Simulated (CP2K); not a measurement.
# Ta2InS4 (slab): what the fields show

Input

```
&GLOBAL
  PROJECT ta2ins4_workfunction
  RUN_TYPE ENERGY_FORCE
  PRINT_LEVEL LOW
&END GLOBAL
&FORCE_EVAL
  METHOD QS
  &DFT
    BASIS_SET_FILE_NAME BASIS_MOLOPT_UZH
    POTENTIAL_FILE_NAME POTENTIAL_UZH
    &MGRID
      CUTOFF 450
      REL_CUTOFF 60
      NGRIDS 5
    &END MGRID
    &QS
      METHOD GPW
      EPS_DEFAULT 1.0E-10
    &END QS
    &KPOINTS
      SCHEME MONKHORST-PACK 9 9 1
      GAMMA_CENTERED T
      SYMMETRY T
      SYMMETRY_BACKEND SPGLIB
    &END KPOINTS
    &SCF
      SCF_GUESS ATOMIC
      EPS_SCF 1.0E-6
      MAX_SCF 100
      ADDED_MOS 26
      CHOLESKY OFF
      EPS_EIGVAL 1.0E-7
      &DIAGONALIZATION ON
        ALGORITHM STANDARD
      &END DIAGONALIZATION
      &MIXING ON
        METHOD BROYDEN_MIXING
        ALPHA 0.2
        BETA 1.5
        NBUFFER 8
      &END MIXING
      &SMEAR ON
        METHOD FERMI_DIRAC
        ELECTRONIC_TEMPERATURE [K] 580.226
      &END SMEAR
    &END SCF
    &XC
      &XC_FUNCTIONAL
        &GGA_X_PBE
        &END GGA_X_PBE
        &GGA_C_PBE
        &END GGA_C_PBE
      &END XC_FUNCTIONAL
    &END XC
    &PRINT
      &KPOINTS ON
      &END KPOINTS
      &MULLIKEN ON
      &END MULLIKEN
      &MO ON
        ENERGIES T
        OCCUPATION_NUMBERS T
        &EACH
          QS_SCF 0
        &END EACH
        ADD_LAST NUMERIC
      &END MO
      &LOWDIN ON
      &END LOWDIN
      &HIRSHFELD ON
        SHAPE_FUNCTION DENSITY
      &END HIRSHFELD
      &E_DENSITY_CUBE ON
        STRIDE 1
      &END E_DENSITY_CUBE
      &V_HARTREE_CUBE ON
        STRIDE 1
      &END V_HARTREE_CUBE
      &ELF_CUBE ON
        STRIDE 1
      &END ELF_CUBE
    &END PRINT
  &END DFT
  &SUBSYS
    &CELL
      ABC 3.3157507391 3.3157507391 26.9367971823
      ALPHA_BETA_GAMMA 90.0000000000 90.0000000000 120.0000000006
      PERIODIC XYZ
    &END CELL
    &COORD
      S   1.6578753695 0.9571748100 7.5000000000
      Ta  0.0000000000 0.0000000000 9.0531955061
      S   1.6578753695 0.9571748100 10.6063910123
      In  1.6578753695 0.9571748100 13.4683985911
      S   1.6578753695 0.9571748100 16.3304061700
      Ta  0.0000000000 0.0000000000 17.8836016762
      S   1.6578753695 0.9571748100 19.4367971823
    &END COORD
    &KIND S
      BASIS_SET TZVP-MOLOPT-PBE-GTH-q6
      POTENTIAL GTH-PBE-q6
    &END KIND
    &KIND Ta
      BASIS_SET TZVP-MOLOPT-PBE-GTH-q13
      POTENTIAL GTH-PBE-q13
    &END KIND
    &KIND In
      BASIS_SET TZVP-MOLOPT-PBE-GTH-q13
      POTENTIAL GTH-PBE-q13
    &END KIND
    &PRINT
      &ATOMIC_COORDINATES ON
      &END ATOMIC_COORDINATES
      &CELL ON
      &END CELL
    &END PRINT
  &END SUBSYS
  &PRINT
    &FORCES ON
    &END FORCES
  &END PRINT
&END FORCE_EVAL
```

Run with:

```sh
OMP_NUM_THREADS=1 mpirun -n 2 cp2k.psmp -i ta2ins4_workfunction.inp -o ta2ins4_workfunction.out
```

The calculation used CP2K 2026.2, Kohn-Sham DFT of a periodic cell, PBE, GTH-PBE with UZH-TZVP basis.

In a pseudopotential calculation such maps are meaningful between the atoms, not at the nuclei.

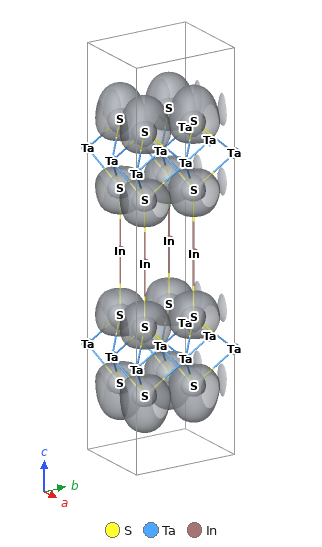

Figure 1. Isosurface of the electron localisation function at 0.7 (grey), seen slightly off an axis. Only the valence region is drawn (cores and ρ < 0.01 e/Å³ removed). Sticks mark near contacts.

### What do the ELF domains correspond to?

The ELF exceeds this value in four regions wrapped around S (the valence shell of each), counted in one cell of 7 atoms. Counts are for one cell; the picture repeats the cell along the surface. Profiles from the grid: Ta–S (2.47 Å): the ELF peaks at about 0.85 in the valence shell of S, 0.8 Å from its nucleus, and is about 0.45 at the midpoint. In–S (2.86 Å): the ELF is about 0.25 at the midpoint; no localised pair shows between them.

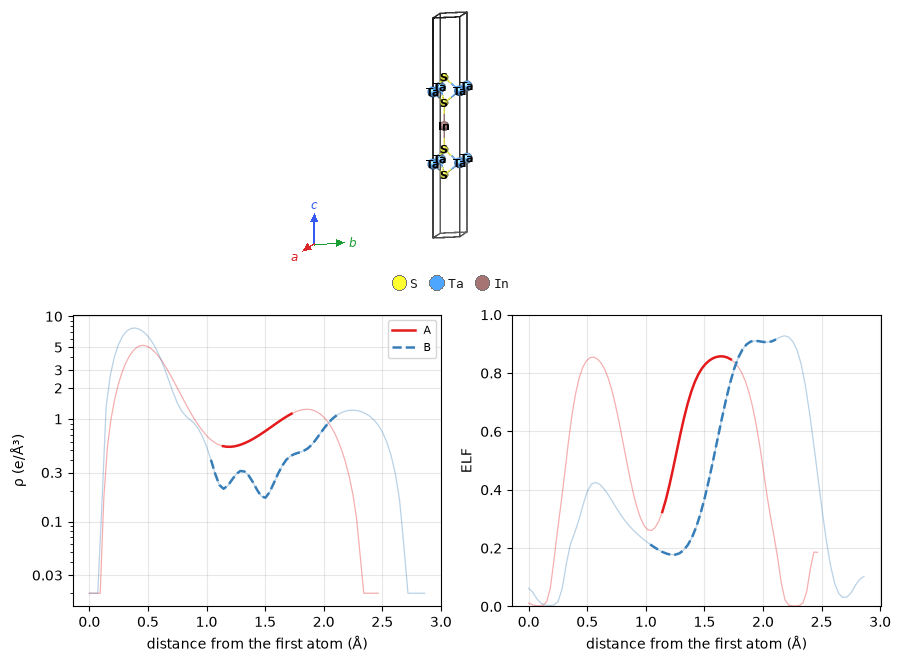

Figure 2. Valence electron density and ELF along straight lines between neighbouring atoms. Thin, pale parts lie inside the atomic spheres. The structure is drawn too.

### Which curve belongs to which contact (In–S and Ta–S)? The first atom named is at distance zero.

Curve A: Ta–S (2.47 Å): ρ is about 0.54 e/Å³ halfway; the ELF peaks at about 0.85 in the valence shell of S, 0.8 Å from its nucleus, and is about 0.45 at the midpoint. Curve B: In–S (2.86 Å): the density is about 0.2 e/Å³ at the midpoint; the ELF is about 0.25 at the midpoint: no shared electron pair shows on this line.

Timing: the CP2K run behind this took 72 s of wall time on 2 MPI ranks of Arm Neoverse V2. The host was shared with other jobs, which can slow a run.
